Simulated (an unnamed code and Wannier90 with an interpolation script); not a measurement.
# Density of states of GaSb: r²SCAN and G₀W₀

GaSb, cubic, space group F4̄3m (No. 216), a = 6.118 Å. r²SCAN levels and G₀W₀ quasiparticle levels, both computed with the unnamed code and interpolated to a dense mesh through Wannier functions; each level is drawn as a Gaussian (σ = 0.35 eV), and only the bands next to the gap are shown, the empty ones as far up as the interpolation can be trusted.

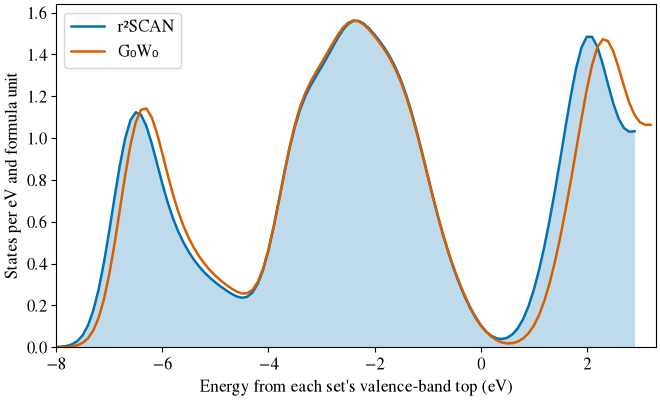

The quasiparticle correction widens the gap from 0.47 to 0.84 eV. The filled bands in the plot are 7.03 eV wide in r²SCAN and 6.87 eV in G₀W₀. Spin–orbit coupling is left out; with Sb it would split and shift some states. Basis and mesh are finite, so the G₀W₀ gap isn't fully converged. It also depends on the r²SCAN levels that it starts from.

Measured cost of this study's runs, whether or not they are used above (r2SCAN, GaSb, 2 atoms), on shared hosts:

| program | run | k-mesh | cutoff | empty bands | screening cutoff | frequencies | hardware | wall time |
| --- | --- | --- | --- | --- | --- | --- | --- | --- |
| unnamed code | G0W0 | 6×6×6 | 500 eV | 263 | 160 eV | contour deformation | 14 threads of Arm Neoverse V2 | 2.4 min |

Each time is that of one step. Some steps read the files of earlier runs, which need not all be listed here.
